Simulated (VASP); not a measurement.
# Vibrational modes of GeSe

GeSe, orthorhombic, space group Pnma (No. 62), a = 10.783 Å, b = 3.864 Å and c = 4.241 Å. Drawn is one of the zone-centre modes. The arrows give direction and relative size of each atom's displacement. Modes computed with PBEsol in VASP, at the computed lattice constants.

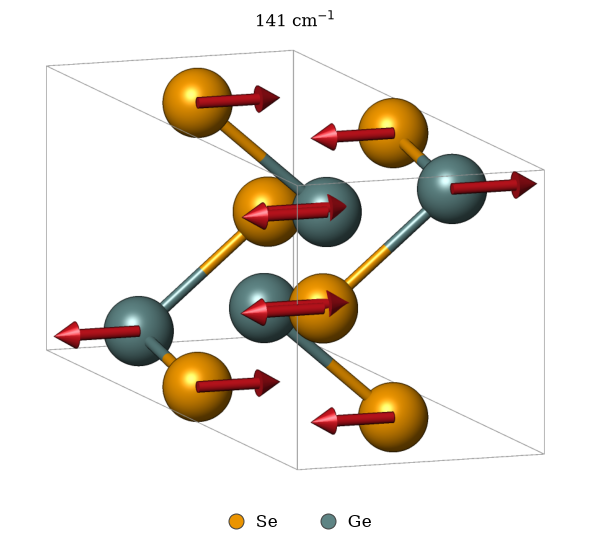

The mode at 141 cm⁻¹: Se has 51 % of the kinetic energy.

Its layers are held together partly by dispersion forces, which PBEsol leaves out, so spacings and soft modes between them are uncertain.

Run time: 5.7 min on 8 MPI ranks of AMD EPYC 7R43 (Zen 3), shared host (VASP, finite displacements, PBEsol, GeSe, 8 atoms, k-mesh 2×6×6, cutoff 450 eV).
